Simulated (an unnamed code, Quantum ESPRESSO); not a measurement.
# Lattice dynamics of BP (F-43m) in two programs, part 2 of 2

Wanted: phonon bands, density of states and zone-centre response of BP (F-43m).

Quantum ESPRESSO 7.5; DFT LDA, scalar-relativistic, plane waves, PseudoDojo norm-conserving pseudopotentials.

So far. Step 9 (Zone-centre analysis): The rule moves no optical mode by more than 0.1 cm⁻¹. Step 11 (The LO-TO splitting (1 0 0)): The field moves one mode, from 822 to 829 cm⁻¹; the others stay. The relaxed cell has a = 4.487 Å (conventional setting).

### 13. A changed mass (continued)

Matdyn.x, sum rule simple. Phonon branches along the path, in cm⁻¹:

```tsv
point	branch 1	branch 2	branch 3	branch 4	branch 5	branch 6
Γ	0	0	0	652	652	657
X	283	283	537	569	569	569
U	281	380	469	499	572	611
jump to K	281	380	469	499	572	611
Γ	0	0	0	652	652	657
L	200	200	516	551	617	617
W	351	373	444	484	579	599
X	283	283	537	569	569	569
```

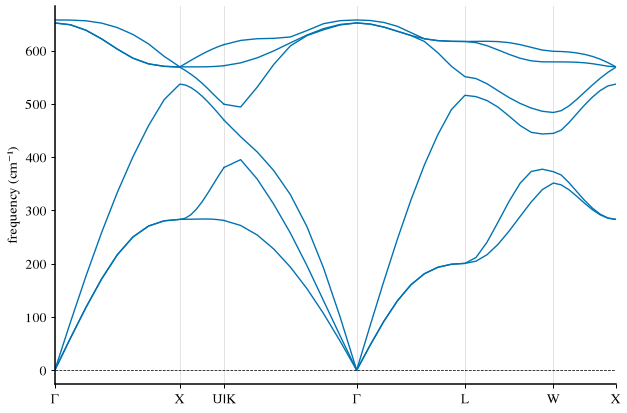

Phonon branches along the path.

The top of the path falls from 829 to 657 cm⁻¹, a ratio of 0.79; a mode of that atom alone would give 0.71.

### 14. A second program

The same cell goes through another code, with its own cutoff. It uses its own PAW datasets, so the potentials differ. Its k mesh is centred on Γ.

This step: DFT LDA, scalar-relativistic, plane waves, PAW (unnamed code).

Contents of input.yaml:

```yaml
crystal:
  lattice:
    - [-2.243490855, 0.0, 2.243490855]
    - [0.0, 2.243490855, 2.243490855]
    - [-2.243490855, 2.243490855, 0.0]
  atoms:
    - { symbol: B, position: [0.0, 0.0, 0.0] }
    - { symbol: P, position: [0.25, 0.25, 0.25] }
kpoints:
  mp_grid: { grid: [8, 8, 8] }
hamiltonian:
  xc: lda
scf:
  occupations: { method: fixed }
output:
  eigenvalues: true
phonons:
  method: dfpt
  dielectric: true
  rigid_motions: translations
  qmesh: [4, 4, 4]
  temperatures: { t_max: 1000, t_step: 50 }
  qpath:
    path:
      - [[0.0, 0.0, 0.0], [0.0, 0.5, 0.5], [0.0, 0.625, 0.375]]
      - [[-0.375, 0.375, 0.0], [0.0, 0.0, 0.0], [0.0, 0.5, 0.0], [-0.25, 0.5, 0.25], [0.0, 0.5, 0.5]]
    npoints: 12
```

The run is started by

```bash
$ dft run input.yaml --threads 2 --pin off --max-ram 4096MiB --backend cpu --events-out ev --progress --plain --runs-dir out
```

Wall time 49 s (2 threads of Arm Neoverse V1, shared host); peak memory 0.52 GiB.

This step gave:

- gap on the k-mesh: 1.182 eV
- sum-rule residual before enforcement: 1.14e-4 eV/Å²
- miss of the charge sum rule: 1.44e-4 e
- estimated error of the dielectric tensor: 0.02997
- estimated error of the Born charges: 0.005509 e
- mean frequency: 554 cm⁻¹
- Debye temperature (second moment): 1112 K
- logarithmic mean frequency: 498.5 cm⁻¹
- highest optical zone-centre mode (no LO-TO term): 822.9 cm⁻¹
- lowest optical zone-centre mode: 822.9 cm⁻¹
- mean high-frequency dielectric constant: 9.179
- largest Born charge in size (third of the trace): 0.6473 e
- mean static dielectric constant: 9.347
- highest mode moved by the LO-TO term: 830.4 cm⁻¹

Transverse modes. Lines of the infrared spectrum (strongest = 100):

```tsv
position (cm⁻¹)	label	IR intensity ((D/Å)²/amu), degenerate modes summed, relative
823	T2	100
```

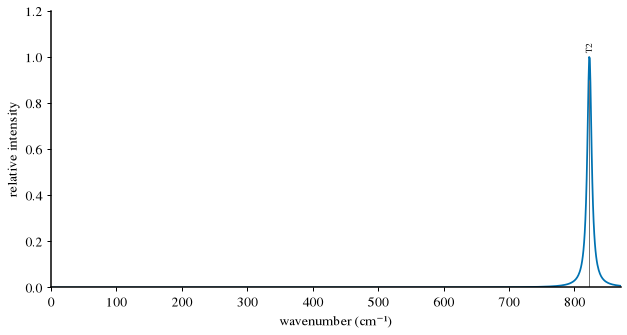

The infrared spectrum, broadened with Lorentzians of width 8 cm⁻¹; bars mark the lines.

The log warns that the force constants on this k mesh are to be taken as unconverged.

### 15. The two compared: QE PseudoDojo and the unnamed code, PAW

Numbers from this step:

```yaml
root_mean_square_difference: 1.24 cm⁻¹
largest_difference: 2.18 cm⁻¹
root_mean_square_difference_on_the_path: 1.2 cm⁻¹
largest_difference_on_the_path: 2.2 cm⁻¹
```

The 12 of 45 modes that differ most. Frequencies side by side:

```tsv
q (reciprocal lattice)	mode	QE PseudoDojo (cm⁻¹)	unnamed code, PAW (cm⁻¹)
0 0 -0.5	5	782.9	784.5
0 0 -0.5	6	782.9	784.5
0 0.25 0.25	6	824.1	825.6
0 0.25 -0.5	4	718.6	720.4
0 0.25 -0.5	5	747.1	748.8
0 0.25 -0.25	4	730.6	732.2
0 0.25 -0.25	5	758.8	760.3
0 -0.5 -0.5	4	729.8	731.5
0 -0.5 -0.5	5	729.8	731.5
0 -0.5 -0.5	6	804.3	805.8
0.25 -0.5 -0.25	4	684.1	686.3
0.25 -0.5 -0.25	5	729.7	731.5
```

The two runs side by side. Further quantities:

```tsv
quantity	QE PseudoDojo	unnamed code, PAW
mean ε∞	9.461	9.179
largest Born charge in size (e; the first before, the second after the charge sum rule)	0.677	0.647
```

The interpolated bands of the two lie on top of each other.

At the solved wavevectors the largest difference (acoustic modes at Γ apart) is 0.3 % of the highest mode; the largest Born charge differs by 4.6 %.

### 16. Summary of results

```yaml
space_group_after_relaxation: F-43m
volume_per_atom: 11.3 Å³
gap_on_the_k_mesh: 1.20 eV
highest_optical_zone_centre_mode_no_lo_to_term: 821.6 cm⁻¹
highest_mode_moved_by_the_lo_to_term_probably_not_converged_in_the_k_mesh: 828.7 cm⁻¹
mean_high_frequency_dielectric_constant_probably_not_converged_in_the_k_mesh: 9.46
largest_born_charge_in_size_third_of_the_trace_probably_not_converged_in_the_k_mesh: 0.677 e
mean_static_dielectric_constant_probably_not_converged_in_the_k_mesh: 9.63
q_mesh: 4×4×4
lowest_mode_on_the_q_mesh_acoustic_ones_at_the_zone_centre_apart: 178.8 cm⁻¹
zero_point_energy_per_atom: 102.8 meV
heat_capacity_at_300_k: 14.5 J/(mol atoms K)
vibrational_entropy_at_300_k: 9.86 J/(mol atoms K)
imaginary_modes_on_the_q_mesh: none
largest_difference_from_dft_paw: 2.18 cm⁻¹
```

What this shows: BP (F-43m) is dynamically stable on the 4×4×4 mesh; its spectrum reaches 829 cm⁻¹. At the LDA level the optical modes of BP (F-43m) at the zone centre (no LO-TO term) lie at 822 cm⁻¹. Along the directions run, the highest mode that the macroscopic field moves lies at 829 cm⁻¹. Lattice motion raises the mean dielectric constant from 9.461 to 9.626. The Born charges miss their sum rule by 0.073 e, a sign that the k mesh or the cutoff is short for the field response. ε∞, the Born charges and what follows from them are probably not converged in the k mesh. The Lyddane-Sachs-Teller relation holds: (ωLO/ωTO)² is 1.02 and ε₀/ε∞ is 1.02. QE PseudoDojo and the unnamed code, PAW differ by 1.2 cm⁻¹ in the root mean square and by 2.2 cm⁻¹ at most, 0.3 % of the highest mode compared (acoustic modes at Γ left out; ph.x's values are those before the sum rule); the two use different potentials, and the cell was not relaxed for the second set. These are harmonic frequencies at zero temperature: anharmonic shifts and linewidths and thermal expansion are left out. The unnamed code's log warns that force constants on this k mesh are to be taken as unconverged, an error that the frequencies of both programs share.

Computed beside measured:

| quantity | measured | LDA PseudoDojo norm-conserving, Quantum ESPRESSO |
| --- | --- | --- |
| lattice constant a (Å) | 4.5383 | 4.487 (-1.1 %) |
| Raman mode, TO at Gamma (T2), ambient … (cm⁻¹) | 794 | 822 (+3.5 %) |

Measured values from arxiv:1906.04101 (2019) and arxiv:1505.05714 (2015).

Verdict: The lattice constant a is off by -1.1 %: fair agreement. The Raman mode is off by +3.5 %: fair agreement. The grades are ours: good and fair within 0.7 and 1.5 % for the lattice constant a and 3 and 7 % for the Raman mode. For lattice constants and Raman mode the calculation has a static lattice, without zero-point motion or thermal expansion (measured at up to 300 K). Limits of convergence are named above.

[Host names and launcher messages were left out of these logs when they were recorded.]

[Logs are printed without paths, hosts, clocks, repeated set-up lines and the standing remarks that a program may print on its own settings, such as how far it seeks lower states.]

[Hosts, paths, dates, database ids (printed as entryN), source tags and the programs' standing remarks are cut or masked in the printed files.]
